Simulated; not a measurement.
# Charge state 0 of K_B in BP (F-43m), part 2 of 2

One charge state (0) of a substitutional impurity in BP (F-43m), run in a cell of 54 host atoms with 1 B taken out and 1 K put in.

Plane-wave PAW DFT, r2SCAN; relaxation and single points of a defect supercell.

So far: The structure; Geometry, r2SCAN.

### 2. Geometry, r2SCAN (continued)

Level of this step: plane-wave PAW DFT, r2SCAN; relaxation of all atoms of a defect supercell; PAW set soft_1.

The steps of the relaxation:

| step | energy less that of the first step (eV) | largest force component (eV/Å) |
| --- | --- | --- |
| 1 | 0.0000 | 7.9467 |
| 2 | -7.7734 | 5.0422 |
| 3 | -11.6798 | 2.5224 |
| 4 | -13.4801 | 0.9125 |
| 5 | -13.7951 | 0.4069 |
| 6 | -13.8426 | 0.3631 |
| 7 | -13.9417 | 0.1567 |
| 8 | -13.9449 | 0.1768 |
| 9 | -13.9251 | 0.3207 |
| 10 | -13.9615 | 0.0857 |
| 11 | -13.9601 | 0.0771 |
| 12 | -13.9627 | 0.0452 |
| 13 | -13.9629 | 0.0532 |
| 14 | -13.9635 | 0.0100 |
| 15 | -13.9635 | 0.0100 |

Relaxation steps 9, 11 were tried and not accepted.

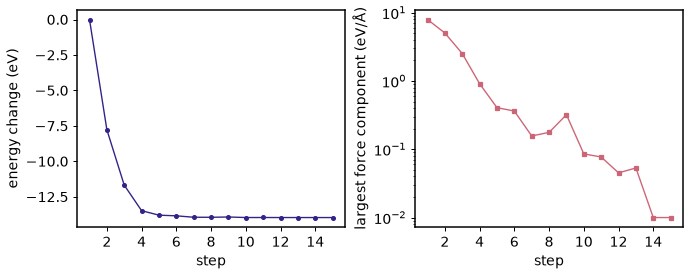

Energy and largest force along the relaxation.

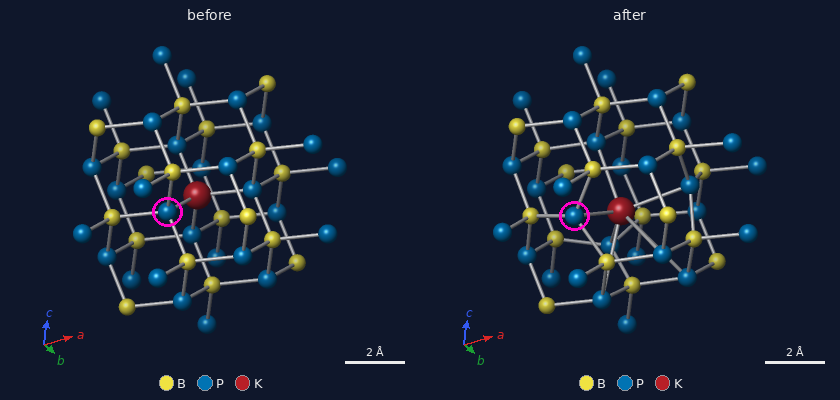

Before and after: the atoms that start within 5 Å of the centre. P22, which moves most, is ringed if it is among them.

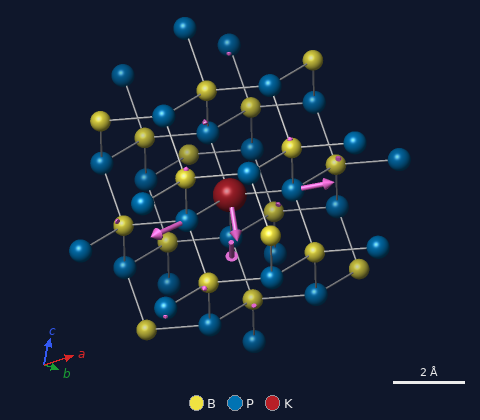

Displacements in the relaxation from the typed sites near the centre, exaggerated, the mean shift taken out; the longest in the cell stands for 0.80 Å.

The atoms that moved most (Å, from the sites as typed, ahead of the random displacement, the mean shift of all atoms taken out):

| atom | dx | dy | dz | length |
| --- | --- | --- | --- | --- |
| P22 | -0.440 | -0.435 | -0.509 | 0.801 |
| P28 | 0.430 | -0.335 | 0.365 | 0.656 |
| K47 | -0.402 | -0.434 | 0.272 | 0.651 |
| P40 | -0.320 | 0.414 | 0.344 | 0.626 |
| P24 | 0.056 | 0.058 | -0.050 | 0.095 |
| B53 | 0.043 | 0.066 | 0.014 | 0.080 |
| B11 | 0.062 | 0.046 | 0.014 | 0.078 |
| B45 | -0.052 | -0.051 | -0.025 | 0.077 |

The largest force component ends at 0.0100 eV/Å, within the tolerance of 0.02 eV/Å. The energy fell by 13.96 eV, counted from the randomly displaced start.

Neighbours of K47 at the end:

| atom | distance (Å) |
| --- | --- |
| P22 | 2.515 |
| P28 | 2.539 |
| P40 | 2.547 |
| P24 | 2.702 |
| B45 | 2.706 |
| B51 | 2.787 |
| B9 | 2.808 |
| P26 | 3.155 |
| P38 | 3.177 |
| B29 | 3.197 |

### 3. Single point on the relaxed structure

This run also reports how far each state near the gap is spread, and the spin density at the nuclei.

q0_M2.point/input.yaml reads:

```yaml
crystal:
  checkpoint: "../q0_M2.relax.run"
  host: checkpoint
basis:
  ecutwfc: 500
  xc_grid: 2
hamiltonian:
  xc: r2scan
  pseudopotentials: { kind: paw, paw: { folder: soft_1 } }
kpoints:
  mp_grid: { grid: [2, 2, 2], shift: [0.5, 0.5, 0.5] }
magnetization:
  spin_polarized: true
  initial_magnetization: 2
  spin_locking: { lock_magnetization: hard }
scf:
  occupations: { method: fixed }
  max_iter: 80
output:
  forces: true
  eigenvalues: true
  charged_corrections:
    epsilon: 9.31
    static_epsilon: 9.42
    defect_position: [0.666667, 0.333333, 0.666667]
  eigenstates: { localisation: true }
  populations: true
  efg: {}
  band_densities: [{ bands: [v1, v1] }, { bands: [c1, c1] }]
  write_density: true
  write_potential: true
  volumetric_format: npy
checkpoint:
  read: "../q0_M2.relax.run"
  write: "../q0_M2.point.run"
  compress: false
  write_wavefunctions: false
  write_every: 100000
```

On the command line:

```sh
$ dft run input.yaml --threads 4 --pin off --max-ram 7536MiB --backend cpu --events-out ev --progress --plain --runs-dir out
```

Numbers of over 12 decimals in the logs are rounded to 6 here.

Output:

```text
[...]
crystal.checkpoint: the structure is that of <dir>, a `relax` run, at its step 15: its result, under r2scan at a charge of 0 e; 54 atoms read, 0 with a starting moment; crystal.structure_sha256 for this input is
[...]
Crystal: 54 atoms, lattice volume = 630.129 Å³
Basis set: ecut = 500 eV, 16049 PW (Γ), exchange–correlation on 144×144×144 points (8 copies of the dense FFT grid, shifted against one another)
Bands: 166, of which v1, the nominal top of the filled ones, is band 111 counted from 1 (110 counted from 0)
Symmetry: 1 space group operations
[...]
k-points: 4 of 8 (time reversal used)
[...]
Stability of the state it starts from, as read at its close in the collinear treatment: not read, because the mixer in use, unlike msr1, does not test its closes by its own steps (another_mixer); its run was given moments
Starting moments: Σ|m| = 2 μB on 54 of 54 sites; this step starts from the density that it was given
[...]
SCF iter   1: F=—  HF=-26127.305436 eV  |F-HF|=—  |Δ(HF+E_count)|=         —  Δρ=6.73e-7 (↑6.73e-7 ↓6.57e-7)  dr2=9.70e-9  dr2_τ=5.92e-11  dr2_m=1.03e-11  M=2.000 μB ∫|m|=2.129 μB  β_m=1.20  ethr=1.38e-11  ⟨swp⟩=3.0  Hψ=3108  notcnv=0
[...]
SCF iter   2: F=-26127.305436 eV  HF=-26127.305436 eV  |F-HF|=3.72e-9  |Δ(HF+E_count)|=   2.61e-9  Δρ=5.24e-7 (↑5.24e-7 ↓5.18e-7)  dr2=5.95e-9  dr2_τ=3.48e-11  dr2_m=1.91e-12  M=2.000 μB ∫|m|=2.129 μB  ethr=4.37e-12  ⟨swp⟩=8.0  Hψ=5558  notcnv=0
SCF 1 converged in 2 iterations: F = -26127.305436 eV  dr2 = 5.95e-9
[...]
this state was not tested for a lower state beside it, because the mixer in use, unlike msr1, does not test its closes by its own steps (another_mixer; see scf.mixing.algorithm and scf.lower_state_search)
SCF converged after 2 iterations
Magnetization: 2.0000 μB (112.0000 up, 110.0000 down)
Absolute magnetization: 2.1329 μB (∫|ρ↑−ρ↓|, with the PAW one-centre terms)
[...]
Per-site moments (μB) at R_I (Å): [(0.000658038, 0.808527), (0.013288, 0.796283), (0.000693972, 0.807718), [... 51 left out ...]
Free energy (F): -26127.305436 eV
[...]
Internal energy: -26127.305436 eV  (E = F + TS)
E sigma→0 (E₀):  -26127.305436 eV
Fermi energy:    10.141007 (↑ 10.141007, ↓ 9.917194) eV
[...]
--- Forces (eV/Å), atoms counted from 1 ---
  atom   1  B      0.00066348    -0.00098678    -0.00122922
  atom   2  P     -0.00174070    -0.00244888    -0.00242464
  [... 19 atoms left out ...]
  atom  22  P      0.00183868     0.00197315     0.00403914
  [... 1 atom left out ...]
  atom  24  P      0.00225281     0.00139616    -0.00045090
  atom  25  B     -0.00048219    -0.00008563     0.00077189
  [... 2 atoms left out ...]
  atom  28  P      0.00143619     0.00330568     0.00356160
  atom  29  B      0.00933499     0.00311317     0.00203559
  [... 5 atoms left out ...]
  atom  35  B     -0.00062539     0.00149117    -0.00077394
  [... 1 atom left out ...]
  atom  37  B     -0.00046812    -0.00130760     0.00173703
  [... 2 atoms left out ...]
  atom  40  P      0.00409937    -0.00244272     0.00388389
  [... 2 atoms left out ...]
  atom  43  B     -0.00164593    -0.00178260    -0.00091522
  [... 3 atoms left out ...]
  atom  47  K     -0.00776225    -0.00108349    -0.00124651
  [... 7 atoms left out ...]
  max |Σ_I F_I| component: 6.36e-3 eV/Å
--- PAW observables at the nuclei: V_zz in 10²¹ V/m², potentials from the cell's mean, atoms counted from 1 ---
  [... 42 lines on atoms farther from the defect left out ...]
  atom  22  P  V_zz =    -3.479229   η = 0.2262   by run symmetry: allowed
            electrostatic potential = -1496.052317 V   contact ρ = 16085.944898 e/Å³   contact ρ_s (e/Å³): all electrons +1.330430, valence +1.249373
  [... 2 lines on atoms farther from the defect left out ...]
  atom  24  P  V_zz =    -7.873247   η = 0.0083   by run symmetry: allowed
[...]
atom  25  B  V_zz =    +0.203560   η = 0.9238   by run symmetry: allowed
[...]
atom  28  P  V_zz =    -1.556997   η = 0.7033   by run symmetry: allowed
[...]
atom  29  B  V_zz =    +0.222847   η = 0.3251   by run symmetry: allowed
[...]
atom  35  B  V_zz =    +0.198626   η = 0.3624   by run symmetry: allowed
[...]
atom  37  B  V_zz =    +0.208292   η = 0.9061   by run symmetry: allowed
[...]
atom  40  P  V_zz =    -1.609859   η = 0.7086   by run symmetry: allowed
[...]
atom  43  B  V_zz =    -0.272245   η = 0.7107   by run symmetry: allowed
[...]
atom  47  K  V_zz =    -2.374598   η = 0.0071   by run symmetry: allowed
[...]
--- Band table (eV; the first three rows and the last of 8) ---
[...]
[... further k-points left out ...]
--- Löwdin populations: 54 sites ---
  site symbol       q [e]    m [muB]
     0      B      3.6388     0.0019
     1      P      4.2476     0.0129
  [... 19 atoms left out ...]
    21      P      4.5518     0.2307
  [... 1 atom left out ...]
    23      P      4.7458     0.1221
    24      B      3.6515     0.0391
  [... 2 atoms left out ...]
    27      P      4.5349     0.3827
    28      B      3.6763     0.0762
  [... 5 atoms left out ...]
    34      B      3.6709     0.0548
  [... 1 atom left out ...]
    36      B      3.6525     0.0391
  [... 2 atoms left out ...]
    39      P      4.5408     0.3902
  [... 2 atoms left out ...]
    42      B      3.6648     0.0227
  [... 3 atoms left out ...]
    46      K      8.1545     0.0172
  [... 7 atoms left out ...]
  spilling = 0.009375 (of n_electrons = 222.000000)
--- Band densities, each state counted as filled ---
  window                                       electrons  max residual (eV)  cut levels
  bands: [v1, v1]                    1.000000 + 1.000000             1.3e-5           0
  bands: [c1, c1]                    1.000000 + 1.000000             1.3e-5           0
```

Wall time 61 s (4 threads of Arm Neoverse V1, shared host); peak memory 3 GiB.

From eigenstates.tsv, first k-point; energies on the run's zero. The participation number counts the atoms that a state is spread over, of 54; bands count from 0.

| spin | band | energy (eV) | occupation | participation | largest share on | share |
| --- | --- | --- | --- | --- | --- | --- |
| down | 104 | 8.169 | 1.00 | 42.1 | B45 | 0.05 |
| down | 105 | 8.336 | 1.00 | 40.6 | B53 | 0.04 |
| down | 106 | 8.383 | 1.00 | 20.9 | P24 | 0.15 |
| down | 107 | 8.787 | 1.00 | 45.0 | P40 | 0.04 |
| down | 108 | 8.899 | 1.00 | 47.7 | P48 | 0.03 |
| down | 109 | 9.917 | 1.00 | 13.7 | P22 | 0.21 |
| down | 110 | 10.264 | 0.00 | 19.7 | P24 | 0.14 |
| down | 111 | 10.489 | 0.00 | 20.4 | P40 | 0.13 |
| down | 112 | 11.331 | 0.00 | 50.2 | P20 | 0.03 |
| down | 113 | 11.354 | 0.00 | 47.5 | P28 | 0.03 |
| down | 114 | 11.447 | 0.00 | 47.7 | P14 | 0.04 |
| up | 106 | 8.235 | 1.00 | 42.7 | B41 | 0.04 |
| up | 107 | 8.687 | 1.00 | 42.7 | P24 | 0.05 |
| up | 108 | 8.801 | 1.00 | 45.7 | P28 | 0.04 |
| up | 109 | 9.497 | 1.00 | 13.2 | P22 | 0.23 |
| up | 110 | 9.858 | 1.00 | 14.0 | P24 | 0.21 |
| up | 111 | 9.914 | 1.00 | 19.4 | P40 | 0.16 |
| up | 112 | 11.295 | 0.00 | 50.3 | P20 | 0.03 |
| up | 113 | 11.307 | 0.00 | 48.3 | B23 | 0.03 |
| up | 114 | 11.390 | 0.00 | 48.4 | P14 | 0.04 |
| up | 115 | 11.600 | 0.00 | 43.7 | P48 | 0.04 |
| up | 116 | 11.644 | 0.00 | 41.9 | P48 | 0.04 |

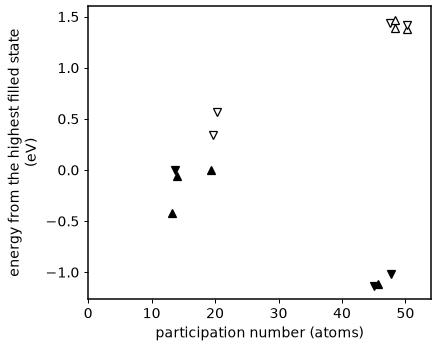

States next to the filling edge at the first k-point: energy against spread. Filled marks are occupied, open marks empty; triangles up and down are the spins.

Under r2SCAN at the first k-point of a 2×2×2 shifted mesh, the highest filled state is spin down, spread over 14 of 54 atoms, and the lowest empty one, 0.35 eV above it, is spin down, spread over 20 of 54 atoms.

Löwdin populations of the atoms near the centre, and their excess over far atoms of the same element, which can also hold differences between inequivalent host sites (the log counts sites from 0):

| atom | distance from the centre (Å) | electrons | excess |
| --- | --- | --- | --- |
| K47 | 0.65 | 8.154 | - |
| P24 | 2.06 | 4.746 | 0.477 |
| P40 | 2.59 | 4.541 | 0.272 |
| P28 | 2.62 | 4.535 | 0.266 |
| P22 | 2.76 | 4.552 | 0.283 |
| B43 | 3.20 | 3.665 | 0.026 |
| B25 | 3.20 | 3.652 | 0.013 |
| B37 | 3.21 | 3.652 | 0.014 |

The largest moments in the atoms' spheres: P40 0.12, P28 0.11, P22 0.07, K47 0.04, B41 0.04, P24 0.04 μB.

Contact couplings A = (2/3) μ0 ge μB gN μN ρs / (2S h), for each element's most abundant magnetic isotope:

| atom | isotope | distance from the centre (Å) | contact spin density (e/Å³) | A (MHz) |
| --- | --- | --- | --- | --- |
| P28 | 31P | 2.62 | 1.41 | 189.5 |
| P22 | 31P | 2.76 | 1.33 | 178.5 |
| P40 | 31P | 2.59 | 1.31 | 176.0 |
| P16 | 31P | 4.93 | 0.470 | 63.1 |
| P4 | 31P | 4.92 | 0.327 | 43.9 |
| P34 | 31P | 4.93 | 0.312 | 41.9 |
| P24 | 31P | 2.06 | 0.280 | 37.5 |
| P2 | 31P | 4.92 | 0.250 | 33.6 |
| P32 | 31P | 4.92 | 0.246 | 33.1 |
| P20 | 31P | 4.89 | 0.241 | 32.4 |

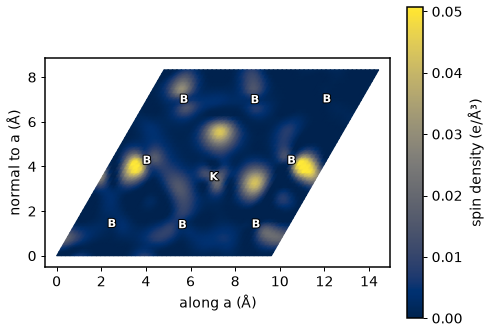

Spin density in the ac plane at fractional y = 0.333, through the centre, with atoms of B and K within 0.45 Å of it.

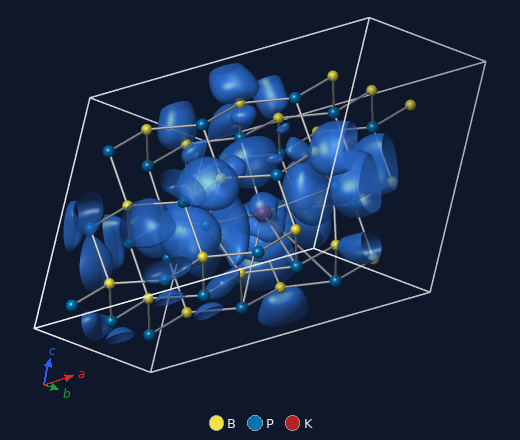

Surface of spin density = 0.0071 e/Å³, which holds about 70 % of the integral of its size.

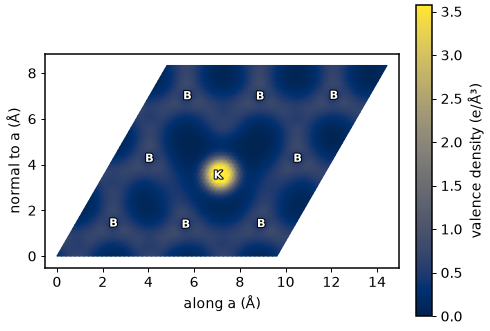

Valence density in the ac plane at fractional y = 0.333, through the centre, with atoms of B and K within 0.45 Å of it. It is the smooth field of the valence electrons, not physical close to the nuclei.

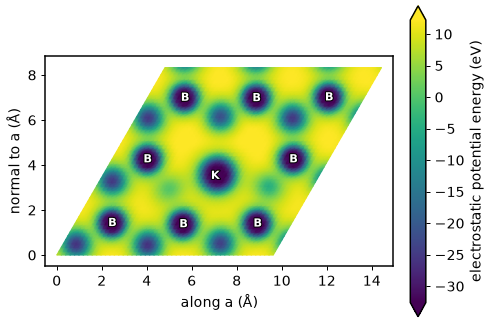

Electrostatic potential energy in the ac plane at fractional y = 0.333, through the centre, with atoms of B and K within 0.45 Å of it. With pseudopotentials it is smooth inside the atoms' cores, unlike the true potential.

From the caveats of place-levels on the r2SCAN run of this state at a 2×2×2 shifted mesh, each cut to its opening words:

- charge 0 (2 μB): the far atoms show a dipole or second moment of the defect's charge, for which the correction takes or leaves out 0.208 eV: further moments aren't read, and [...]
- charge 0 (2 μB): flagged: stability check not made

### 4. Outcome

```
charge                                                                 : 0
total moment                                                           : 2.00 μB, locked in the input
energy over the lowest state of this charge, uncorrected               : 0.07 eV
energy gained in the first finished relaxation of this state as set up : 13.96 eV, from the randomly displaced start
largest displacement from the ideal sites                              : 0.80 Å
neighbours of K47                                                      : P 2.52, P 2.54, P 2.55, P 2.70, B 2.71, B 2.79, B 2.81 Å
move of K47 off its site                                               : 0.65 Å
highest filled state at the first k-point                              : spin down, spread over 14 of 54 atoms
lowest empty state at the first k-point                                : 0.35 eV above it, spin down, spread over 20 of 54 atoms
largest contact hyperfine coupling                                     : 190 MHz (31P, P28)
```

**Reading.** At charge 0 the cell relaxes by 13.96 eV from its start (a figure that depends in part on that start) in its first finished relaxation; after the last one (r2SCAN) atoms stand up to 0.80 Å from the ideal sites; at the first k-point the highest filled state is spread over 14 of 54 atoms and the lowest empty one lies 0.35 eV above it. place-levels (r2SCAN) holds charge 0 at 0 μB (lowest) and 2 μB (0.07 eV over the lowest), and puts (+1/0) at 0.48 eV and (0/−1) at 1.07 eV above the valence top, with a gap of 1.41 eV. Another run of this charge, with another spin or start, lies 0.07 eV lower under r2SCAN at a 2×2×2 shifted mesh, a margin that sampling or further relaxation can turn. The energy fell by 13.964 eV from the randomly displaced start; against the sites as typed, P22 ends farthest off, by 0.80 Å, once the mean shift is taken out. K47 ends 0.65 Å from where it was put, so the defect's name tells the start alone. What this leaves open: r2SCAN makes the gap too small and tends to spread out bound carriers.

[Logs are printed without paths, hosts, clocks, repeated set-up lines and the standing remarks that a program may print on its own settings, such as how far it seeks lower states.]

[Hosts, paths, dates, database ids (printed as entryN), source tags and the programs' standing remarks are cut or masked in the printed files.]

[A defect's name tells the site on which it was built; relaxed atoms can leave that site.]

[For some hosts the program warned that the k-mesh of the response run may be too coarse for force constants and the static dielectric constant; such warnings are not shown here.]
